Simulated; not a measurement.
# The substitutional impurity In_Zn in ZnO (P6_3mc) at charge −1

Wanted: the geometry of In_Zn at charge −1 in ZnO (P6_3mc), and the states that it brings. We take a cell of 72 host atoms with 1 Zn taken out and 1 In put in.

Calculated with an electronic-structure code; plane-wave PAW DFT, r2SCAN; relaxation and single points of a defect supercell at fixed charge in a uniform background.

### Step 1. Set-up

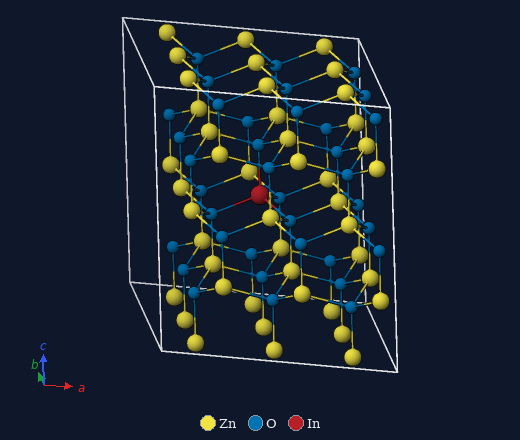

The starting structure, seen slightly off an axis (zinc yellow, oxygen blue, indium red). Some periodic images of atoms are drawn too.

The cell holds 72 atoms: 35 Zn, 36 O and 1 In. Cell: a = 9.705 Å, b = 9.705 Å, c = 10.424 Å, α = 90.0°, β = 90.0°, γ = 120.0°. It derives from ZnO (space group P6_3mc). Nearest the centre at fractional (0.444, 0.556, 0.500): In38 at 0.00 Å, O11 at 1.97 Å, O43 at 1.97 Å, O35 at 1.97 Å, O40 at 1.98 Å, Zn9 at 3.21 Å, Zn41 at 3.21 Å, Zn13 at 3.21 Å. The cell carries charge −1.

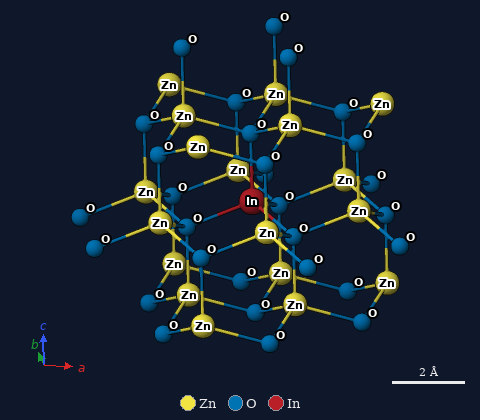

The atoms within 5 Å of the centre.

Known beforehand: the electronic dielectric constant, (5.30, 5.30, 5.34), and the static one, (10.07, 10.07, 10.93), from a response run on this crystal (DFPT, PBEsol) at that run's own cell.

The cell's shortest repeat is 9.7 Å.

The run is spin-polarised, with the moment locked to 2 μB.

### Step 2. Geometry, r2SCAN

Each atom starts 0.05 Å or so off its site in a random direction: a symmetric start keeps its symmetry, and would miss off-centre moves and Jahn–Teller distortions. Forces are taken at one point at (¼, ¼, ¼). The cell holds 1 electron more than the neutral one, with a uniform background that keeps it neutral on the whole. The moment is locked at 2 μB to get this spin state; other moments, where tried, are runs of their own.

File qm1_M2.relax/input.yaml:

```yaml
crystal:
  lattice:
    - [9.70468648, 0.0, 0.0]
    - [-4.85234324, 8.40450503, 0.0]
    - [0.0, 0.0, 10.424417]
  atoms:
    - { symbol: Zn, position: [0.22222222, 0.11111111, 0.25020876] }
    - { symbol: Zn, position: [0.11111111, 0.22222222, 0.00020876] }
    - { symbol: O, position: [0.22222222, 0.11111111, 0.43994624] }
    - { symbol: O, position: [0.11111111, 0.22222222, 0.18994624] }
    - { symbol: Zn, position: [0.22222222, 0.11111111, 0.75020876] }
    - { symbol: Zn, position: [0.11111111, 0.22222222, 0.50020876] }
    - { symbol: O, position: [0.22222222, 0.11111111, 0.93994624] }
    - { symbol: O, position: [0.11111111, 0.22222222, 0.68994624] }
    - { symbol: Zn, position: [0.22222222, 0.44444444, 0.25020876] }
    - { symbol: Zn, position: [0.11111111, 0.55555556, 0.00020876] }
    - { symbol: O, position: [0.22222222, 0.44444444, 0.43994624] }
    - { symbol: O, position: [0.11111111, 0.55555556, 0.18994624] }
    - { symbol: Zn, position: [0.22222222, 0.44444444, 0.75020876] }
    - { symbol: Zn, position: [0.11111111, 0.55555556, 0.50020876] }
    - { symbol: O, position: [0.22222222, 0.44444444, 0.93994624] }
    - { symbol: O, position: [0.11111111, 0.55555556, 0.68994624] }
    - { symbol: Zn, position: [0.22222222, 0.77777778, 0.25020876] }
    - { symbol: Zn, position: [0.11111111, 0.88888889, 0.00020876] }
    - { symbol: O, position: [0.22222222, 0.77777778, 0.43994624] }
    - { symbol: O, position: [0.11111111, 0.88888889, 0.18994624] }
    - { symbol: Zn, position: [0.22222222, 0.77777778, 0.75020876] }
    - { symbol: Zn, position: [0.11111111, 0.88888889, 0.50020876] }
    - { symbol: O, position: [0.22222222, 0.77777778, 0.93994624] }
    - { symbol: O, position: [0.11111111, 0.88888889, 0.68994624] }
    - { symbol: Zn, position: [0.55555556, 0.11111111, 0.25020876] }
    - { symbol: Zn, position: [0.44444444, 0.22222222, 0.00020876] }
    - { symbol: O, position: [0.55555556, 0.11111111, 0.43994624] }
    - { symbol: O, position: [0.44444444, 0.22222222, 0.18994624] }
    - { symbol: Zn, position: [0.55555556, 0.11111111, 0.75020876] }
    - { symbol: Zn, position: [0.44444444, 0.22222222, 0.50020876] }
    - { symbol: O, position: [0.55555556, 0.11111111, 0.93994624] }
    - { symbol: O, position: [0.44444444, 0.22222222, 0.68994624] }
    - { symbol: Zn, position: [0.55555556, 0.44444444, 0.25020876] }
    - { symbol: Zn, position: [0.44444444, 0.55555556, 0.00020876] }
    - { symbol: O, position: [0.55555556, 0.44444444, 0.43994624] }
    - { symbol: O, position: [0.44444444, 0.55555556, 0.18994624] }
    - { symbol: Zn, position: [0.55555556, 0.44444444, 0.75020876] }
    - { symbol: In, position: [0.44444444, 0.55555556, 0.50020876] }
    - { symbol: O, position: [0.55555556, 0.44444444, 0.93994624] }
    - { symbol: O, position: [0.44444444, 0.55555556, 0.68994624] }
    - { symbol: Zn, position: [0.55555556, 0.77777778, 0.25020876] }
    - { symbol: Zn, position: [0.44444444, 0.88888889, 0.00020876] }
    - { symbol: O, position: [0.55555556, 0.77777778, 0.43994624] }
    - { symbol: O, position: [0.44444444, 0.88888889, 0.18994624] }
    - { symbol: Zn, position: [0.55555556, 0.77777778, 0.75020876] }
    - { symbol: Zn, position: [0.44444444, 0.88888889, 0.50020876] }
    - { symbol: O, position: [0.55555556, 0.77777778, 0.93994624] }
    - { symbol: O, position: [0.44444444, 0.88888889, 0.68994624] }
    - { symbol: Zn, position: [0.88888889, 0.11111111, 0.25020876] }
    - { symbol: Zn, position: [0.77777778, 0.22222222, 0.00020876] }
    - { symbol: O, position: [0.88888889, 0.11111111, 0.43994624] }
    - { symbol: O, position: [0.77777778, 0.22222222, 0.18994624] }
    - { symbol: Zn, position: [0.88888889, 0.11111111, 0.75020876] }
    - { symbol: Zn, position: [0.77777778, 0.22222222, 0.50020876] }
    - { symbol: O, position: [0.88888889, 0.11111111, 0.93994624] }
    - { symbol: O, position: [0.77777778, 0.22222222, 0.68994624] }
    - { symbol: Zn, position: [0.88888889, 0.44444444, 0.25020876] }
    - { symbol: Zn, position: [0.77777778, 0.55555556, 0.00020876] }
    - { symbol: O, position: [0.88888889, 0.44444444, 0.43994624] }
    - { symbol: O, position: [0.77777778, 0.55555556, 0.18994624] }
    - { symbol: Zn, position: [0.88888889, 0.44444444, 0.75020876] }
    - { symbol: Zn, position: [0.77777778, 0.55555556, 0.50020876] }
    - { symbol: O, position: [0.88888889, 0.44444444, 0.93994624] }
    - { symbol: O, position: [0.77777778, 0.55555556, 0.68994624] }
    - { symbol: Zn, position: [0.88888889, 0.77777778, 0.25020876] }
    - { symbol: Zn, position: [0.77777778, 0.88888889, 0.00020876] }
    - { symbol: O, position: [0.88888889, 0.77777778, 0.43994624] }
    - { symbol: O, position: [0.77777778, 0.88888889, 0.18994624] }
    - { symbol: Zn, position: [0.88888889, 0.77777778, 0.75020876] }
    - { symbol: Zn, position: [0.77777778, 0.88888889, 0.50020876] }
    - { symbol: O, position: [0.88888889, 0.77777778, 0.93994624] }
    - { symbol: O, position: [0.77777778, 0.88888889, 0.68994624] }
  host:
    repeats: [3, 3, 2]
    atoms:
      - { symbol: Zn, position: [0.66666667, 0.33333333, 0.50041752] }
      - { symbol: Zn, position: [0.33333333, 0.66666667, 0.00041752] }
      - { symbol: O, position: [0.66666667, 0.33333333, 0.87989248] }
      - { symbol: O, position: [0.33333333, 0.66666667, 0.37989248] }
total_charge: -1
basis:
  ecutwfc: 500
  xc_grid: 2
hamiltonian:
  xc: r2scan
  pseudopotentials: { kind: paw, paw: { folder: soft_1 } }
kpoints:
  mp_grid: { grid: [1, 1, 1], shift: [0.25, 0.25, 0.25] }
magnetization:
  spin_polarized: true
  initial_magnetization: 2
  spin_locking: { lock_magnetization: hard }
scf:
  occupations: { method: fixed }
  max_iter: 80
output:
  forces: true
  charged_corrections:
    epsilon: [5.3, 5.3, 5.34]
    static_epsilon: [10.07, 10.07, 10.93]
    defect_position: [0.444444, 0.555556, 0.500209]
relax:
  f_tol: 0.02
  max_steps: 80
  random_displacement: { amplitude: 0.05, seed: 2927 }
checkpoint:
  write: "../qm1_M2.relax.run"
  compress: false
  write_wavefunctions: true
  write_every: 100000
```

Launch:

```console
> dft run input.yaml --threads 4 --pin off --max-ram 15073MiB --backend cpu --events-out ev --progress --plain --runs-dir out
```

Numbers of over 12 decimals in the logs are rounded to 6 here.

What it wrote:

```text
[... repeated set-up lines and file paths are left out, and long positions are rounded to six places ...]
Warning: This run holds its total moment fixed (magnetization.spin_locking.lock_magnetization: hard) and mixes its density by anderson or broyden (scf.mixing.algorithm, typed or taken by auto). [...]
Engine: dft, aarch64-unknown-linux-gnu
Pseudopotentials: kind: paw
Pseudopotential: Zn, paw, valence charge 12, recommended cutoff 500 eV (meta_gga), soft_1/Zn.paw
Pseudopotential: O, paw, valence charge 6, recommended cutoff 500 eV (meta_gga), soft_1/O.paw
Pseudopotential: In, paw, valence charge 13, recommended cutoff 500 eV (meta_gga), soft_1/In.paw
Functional definition: r2SCAN
  parameter k0 = 0.174
  parameter k1 = 0.065
  parameter a1 = 4.9479
  exchange = r2scan_x(k0 = k0, k1 = k1, a1 = a1)
  correlation = r2scan_c
Crystal: 72 atoms, lattice volume = 850.248 Å³
Basis set: ecut = 500 eV, 21561 PW (Γ), exchange–correlation on 144×144×160 points (8 copies of the dense FFT grid, shifted against one another)
Bands: 398, of which v1, the nominal top of the filled ones, is band 325 counted from 1 (324 counted from 0)
Symmetry: 1 space group operations
k-points: 1
Non-local potential: Zn, projectors of the file, l = 0: 2, l = 1: 2, l = 2: 3, l = 3: 1
Non-local potential: O, projectors of the file, l = 0: 2, l = 1: 2, l = 2: 1
Non-local potential: In, projectors of the file, l = 0: 2, l = 1: 2, l = 2: 2, l = 3: 1
PAW form: soft (Blöchl's): semilocal exchange-correlation on the pseudo side does not see the compensation charge
PAW frozen core: Zn, regenerated for the run's functional (the file was generated under x = pbe(κ = 0.804, μ = 0.219515), c = pbe(β = 0.066725))
PAW frozen core: O, regenerated for the run's functional (the file was generated under x = pbe(κ = 0.804, μ = 0.219515), c = pbe(β = 0.066725))
PAW frozen core: In, regenerated for the run's functional (the file was generated under x = pbe(κ = 0.804, μ = 0.219515), c = pbe(β = 0.066725))
PAW one-centre angular grid: Zn, 590 points (default); XC on 160 Gauss nodes
PAW one-centre angular grid: O, 302 points (default); XC on 160 Gauss nodes
PAW one-centre angular grid: In, 590 points (default); XC on 160 Gauss nodes
Initial density: superposition of atomic densities (chi_scale 0.1, normalization cell, long waves kept (reshape's long-wave potential 0.05 eV rms))
Starting moments: Σ|m| = 2 μB on 72 of 72 sites
Initial wavefunctions: pseudopotential atomic-orbital guess
Functional: x = r2scan, c = r2scan; τ floored in thin density (d = 2e-4 eV/Å³)
SCF iter   1: F=—  HF=-142505.062020 eV  |F-HF|=—  |Δ(HF+E_count)|=         —  Δρ=6.01e-2 (↑5.52e-2 ↓6.01e-2)  dr2=5.88e1  dr2_τ=4.10e-1  dr2_m=5.98e-2  M=2.000 μB ∫|m|=2.002 μB  β_m=1.20  ethr=3.10e-3  ⟨swp⟩=5.0  Hψ=2912  notcnv=0  defer=140
preconditioner: auto → Resta (q_TF=auto, 2.609 Å⁻¹)  ε∞=5.7  [insulator: Δε(μ)=0.165 eV  Ē_g=14.991 eV  n_scr=242 (ndim 8)  ℏωp=32.5 eV  f_vac=0.000  ε∞_Penn≈5.7]
spin=Collinear: Resta preconditioning applied to the charge; magnetization (m = ρ↑ − ρ↓) channel mixes plain (no charge-response kernel on spin).
SCF iter   2: F=—  HF=-142493.032933 eV  |F-HF|=—  |Δ(HF+E_count)|=    1.20e1  Δρ=3.09e-2 (↑3.09e-2 ↓3.04e-2)  dr2=1.89e1  dr2_τ=8.25e-2  dr2_m=1.04e-3  M=2.000 μB ∫|m|=2.046 μB  β_m=1.20  ethr=3.10e-3  ⟨swp⟩=2.0  Hψ=1445  notcnv=0  defer=139  κ⁻¹=1.0e0(r=1)
SCF iter   3: F=—  HF=-142491.218830 eV  |F-HF|=—  |Δ(HF+E_count)|=    1.81e0  Δρ=8.71e-3 (↑8.47e-3 ↓8.71e-3)  dr2=2.33e0  dr2_τ=1.44e-2  dr2_m=3.51e-3  M=2.000 μB ∫|m|=2.094 μB  β_m=1.20  ethr=2.91e-3  ⟨swp⟩=2.0  Hψ=1207  notcnv=0  defer=140  κ⁻¹=1.9e-2(r=2)
SCF iter   4: F=—  HF=-142490.845527 eV  |F-HF|=—  |Δ(HF+E_count)|=   3.73e-1  Δρ=4.40e-3 (↑4.02e-3 ↓4.40e-3)  dr2=4.26e-1  dr2_τ=5.47e-3  dr2_m=4.55e-3  M=2.000 μB ∫|m|=2.093 μB  β_m=1.20  ethr=3.59e-4  ⟨swp⟩=2.0  Hψ=1336  notcnv=0  defer=142  κ⁻¹=9.8e-3(r=3)
SCF iter   5: F=—  HF=-142491.129493 eV  |F-HF|=—  |Δ(HF+E_count)|=   2.84e-1  Δρ=3.43e-3 (↑3.43e-3 ↓3.20e-3)  dr2=1.58e-1  dr2_τ=1.33e-3  dr2_m=2.83e-4  M=2.000 μB ∫|m|=2.098 μB  β_m=1.20  ethr=6.55e-5  ⟨swp⟩=2.0  Hψ=1232  notcnv=0  defer=142  κ⁻¹=9.1e-4(r=4)
SCF iter   6: F=—  HF=-142491.218098 eV  |F-HF|=—  |Δ(HF+E_count)|=   8.86e-2  Δρ=1.42e-3 (↑9.86e-4 ↓1.42e-3)  dr2=2.84e-2  dr2_τ=2.25e-4  dr2_m=6.51e-4  M=2.000 μB ∫|m|=2.099 μB  β_m=1.20  ethr=2.43e-5  ⟨swp⟩=2.5  Hψ=1273  notcnv=0  defer=142  κ⁻¹=4.9e-4(r=5)
SCF iter   7: F=—  HF=-142491.201981 eV  |F-HF|=—  |Δ(HF+E_count)|=   1.61e-2  Δρ=4.60e-4 (↑4.60e-4 ↓4.59e-4)  dr2=4.17e-3  dr2_τ=3.88e-5  dr2_m=4.30e-6  M=2.000 μB ∫|m|=2.096 μB  β_m=1.20  ethr=4.37e-6  ⟨swp⟩=3.0  Hψ=1239  notcnv=0  defer=142  κ⁻¹=2.8e-5(r=6)
SCF iter   8: F=—  HF=-142491.205671 eV  |F-HF|=—  |Δ(HF+E_count)|=   3.69e-3  Δρ=2.86e-4 (↑2.86e-4 ↓2.84e-4)  dr2=8.38e-4  dr2_τ=1.09e-5  dr2_m=2.07e-6  M=2.000 μB ∫|m|=2.096 μB  β_m=1.20  ethr=6.41e-7  ⟨swp⟩=2.0  Hψ=1346  notcnv=0  defer=142  κ⁻¹=9.3e-6(r=7)
SCF iter   9: F=—  HF=-142491.211790 eV  |F-HF|=—  |Δ(HF+E_count)|=   6.12e-3  Δρ=3.08e-4 (↑3.08e-4 ↓2.96e-4)  dr2=1.41e-3  dr2_τ=3.90e-6  dr2_m=5.69e-7  M=2.000 μB ∫|m|=2.095 μB  β_m=1.20  ethr=1.29e-7  ⟨swp⟩=2.0  Hψ=1314  notcnv=0  defer=142  κ⁻¹=1.2e-6(r=8)
[...]
relax step   6: F+E_penalty+E_count = -142492.81709779 eV  Δ(F+E_penalty+E_count) = -6.781e-4 eV  max|allowed force component| = 6.641e-3 eV/Å  Δτ_max = 0.0051 Å  (8 SCF iters, accepted)
NSCF: frozen V_eff on 1 k-points
the band table was solved once a step of the walk had ended and its energy, with any forces and stress, was formed, with the checks that follow a solve (3115 applications of the Hamiltonian). They found nothing against the state; [...]
iter 1 solved again at ethr=7.06e-12 eV; its pass at ethr=3.10e-3 eV (dr2=4.59e-8 eV) is discarded
SCF iter   1: F=—  HF=-142492.817098 eV  |F-HF|=—  |Δ(HF+E_count)|=         —  Δρ=1.26e-6 (↑1.25e-6 ↓1.26e-6)  dr2=4.58e-8  dr2_τ=2.02e-10  dr2_m=1.96e-10  M=2.000 μB ∫|m|=2.109 μB  β_m=1.20  ethr=7.06e-12  ⟨swp⟩=1.0  Hψ=2210  notcnv=0
SCF iter   2: F=-142492.817098 eV  HF=-142492.817098 eV  |F-HF|=4.05e-9  |Δ(HF+E_count)|=   9.46e-9  Δρ=9.17e-7 (↑9.16e-7 ↓9.17e-7)  dr2=2.66e-8  dr2_τ=1.04e-10  dr2_m=1.12e-11  M=2.000 μB ∫|m|=2.109 μB  ethr=7.05e-12  ⟨swp⟩=3.0  Hψ=1465  notcnv=0
SCF 7 converged in 2 iterations: F = -142492.817098 eV  dr2 = 2.66e-8
NSCF: frozen V_eff on 1 k-points
the band table was solved once a step of the walk had ended and its energy, with any forces and stress, was formed, with the checks that follow a solve (2237 applications of the Hamiltonian). They found nothing against the state; [...]
SCF converged after 2 iterations
Stability not checked: this state was not tested for a lower state beside it, because the mixer in use, unlike msr1, does not test its closes by its own steps (another_mixer; see scf.mixing.algorithm and scf.lower_state_search)
Magnetization: 2.0000 μB (326.0000 up, 324.0000 down)
Absolute magnetization: 2.1193 μB (∫|ρ↑−ρ↓|, with the PAW one-centre terms)
Spin contamination: 0.0015 ħ² per cell (⟨S²⟩ above its minimum at these occupations)
Per-site moments (μB) at R_I (Å): [(0.00316227, 0.810879), (0.00341316, 0.809880), (0.021980, 0.809098), [... 69 left out ...]
Free energy (F): -142492.817098 eV
Harris-Foulkes:  -142492.817098 eV  (|F-HF|=4.05e-9)
Internal energy: -142492.817098 eV  (E = F + TS)
E sigma→0 (E₀):  -142492.817098 eV
Fermi energy:    9.821328 (↑ 10.086840, ↓ 6.890258) eV
--- Per-component energies (eV) ---
  E_band       = 887.533109
  E_kinetic    = 11441.714816
  E_local      = -78980.284819  (includes V_loc(G=0)·N_el)
  E_nonlocal   = 31315.072509
  E_hartree    = 29825.407811
  E_xc         = -5121.112595
  E_vxc        = -5549.743787  (∫ρ·V_xc dr)
  E_paw        = -77326.632402  (= ΣΔE_a)
  E_vpaw       = -17317.999842  (= ΣTr[D̂ρ^β])
  E_aug_tail   = 0.011366  (compensation charges beyond the density's cutoff)
  E_vtau       = 327.947970  (kinetic-family band-sum trace: ∫τ·v_τ [+ j·A + Jᵃ·Aᵃ] dr)
  E_ewald      = -53640.417862
  E_core_change = -6.575921  (= ΣΔE_core)
  E_smearing   = -0.000000  (= −TS)
  E_closure    = 0.000000  (closes the sum)
  E_deformation_potential = -14.341671  (in the stress; not in F)
  Σ components = -142492.817098   (vs F -142492.817098, Δ=0.00e0)
--- Forces (eV/Å), atoms counted from 1 ---
  atom   1  Zn    -0.00129926    -0.00159911     0.00015759
  atom   2  Zn     0.00165917    -0.00055049    -0.00026022
  [... 6 atoms left out ...]
  atom   9  Zn     0.00016501     0.00063903    -0.00378135
  [... 1 atom left out ...]
  atom  11  O     -0.00142531    -0.00150120    -0.00186951
  [... 1 atom left out ...]
  atom  13  Zn    -0.00063720     0.00153790     0.00304188
  [... 19 atoms left out ...]
  atom  33  Zn    -0.00353135     0.00099134    -0.00032721
  [... 1 atom left out ...]
  atom  35  O      0.00559903    -0.00184537    -0.00175379
  [... 2 atoms left out ...]
  atom  38  In    -0.00257198    -0.00080033     0.00464458
  [... 1 atom left out ...]
  atom  40  O     -0.00049251     0.00211753    -0.00298036
  atom  41  Zn    -0.00011581    -0.00336935    -0.00160823
  [... 1 atom left out ...]
  atom  43  O      0.00000062     0.00519086    -0.00338613
  [... 1 atom left out ...]
  atom  45  Zn    -0.00270736    -0.00068182     0.00062748
  [... 27 atoms left out ...]
  max |Σ_I F_I| component: 9.71e-3 eV/Å
--- Charged-cell corrections in eV (Makov–Payne, q = -1.000 e, ε = [10.070, 10.070, 10.930]) ---
  F (periodic)     = -142492.817098  (uncorrected; the corrections below are reported, never added to it)
  E_corr1          = +0.209311  (monopole, q²α_M/2ε̄L, of the cell on which ε is isotropic)
  F Makov-Payne    = -142492.607787  (F + E_corr1; no measured alignment; for a localised charge, not one spread in a band: unchecked)
  no potential alignment in this run, which stands beside a crystal: run the host's input off dft write-host-input, and read the two finished runs by dft place-levels (neither reads a slab, a wire or a sheet, whose cell leaves a vacuum)
--- Band table (eV) ---
  k-point 0 ↑: bands = ["-12.0298", "-11.9221", "-11.8900", "-11.8679", [... 390 left out ...] "17.9088", "17.9229", "17.9402", "18.0514"]
  k-point 0 ↓: bands = ["-11.9556", "-11.8418", "-11.8199", "-11.7891", [... 390 left out ...] "17.9602", "17.9722", "18.0002", "18.1241"]
--- Relaxed structure (6 steps of the walk, 6 accepted, 0 SCFs on fresh bases) ---
  F+E_penalty+E_count = -142492.81709779 eV   max|allowed force component| = 6.641e-3 eV/Å
  atoms:
    - { symbol: Zn, position: [0.221822, 0.110267, 0.250587] }
    - { symbol: Zn, position: [0.109403, 0.219074, 7.82066520928124e-5] }
    [... 6 atoms left out ...]
    - { symbol: Zn, position: [0.219136, 0.442248, 0.244504] }
    [... 1 atom left out ...]
    - { symbol: O, position: [0.208932, 0.438551, 0.434845] }
    [... 1 atom left out ...]
    - { symbol: Zn, position: [0.215739, 0.440855, 0.756408] }
    [... 19 atoms left out ...]
    - { symbol: Zn, position: [0.556751, 0.442308, 0.243458] }
    [... 1 atom left out ...]
    - { symbol: O, position: [0.563807, 0.436181, 0.433361] }
    [... 2 atoms left out ...]
    - { symbol: In, position: [0.445748, 0.554632, 0.503767] }
    [... 1 atom left out ...]
    - { symbol: O, position: [0.443427, 0.555215, 0.709157] }
    - { symbol: Zn, position: [0.556980, 0.780255, 0.243433] }
    [... 1 atom left out ...]
    - { symbol: O, position: [0.561403, 0.790917, 0.433656] }
    [... 1 atom left out ...]
    - { symbol: Zn, position: [0.558675, 0.783189, 0.756611] }
    [... 27 atoms left out ...]
```

The job ended after 6.5 min (4 threads of Arm Neoverse V2, shared host; peak memory 5.1 GiB; 26 min of CPU time).

(Continued in part 2 of 2.)

[Logs are printed without paths, hosts, clocks, repeated set-up lines and the standing remarks that a program may print on its own settings, such as how far it seeks lower states.]

[Hosts, paths, dates, database ids (printed as entryN), source tags and the programs' standing remarks are cut or masked in the printed files.]

[A defect's name tells the site on which it was built; relaxed atoms can leave that site.]

[For some hosts the program warned that the k-mesh of the response run may be too coarse for force constants and the static dielectric constant; such warnings are not shown here.]
